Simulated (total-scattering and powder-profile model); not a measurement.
# Pair distribution function of BeS

BeS, cubic, space group F4̄3m (No. 216), a = 4.850 Å. The reduced pair distribution function G(r) below was computed from this structure for neutrons, with data up to Q = 30 Å⁻¹.

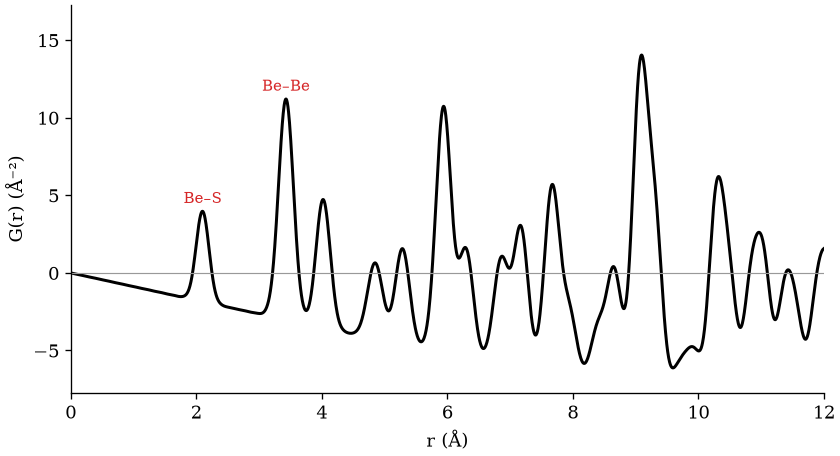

Be–S pairs make the first peak, at 2.10 Å. In the structure Be has four S neighbours at 2.10 Å. Next come Be–Be pairs at 3.43 Å and S–S pairs at 3.43 Å. Below the first distance there are no pairs, so G(r) falls along −4πρ₀r, here with ρ₀ = 0.070 atoms/Å³.
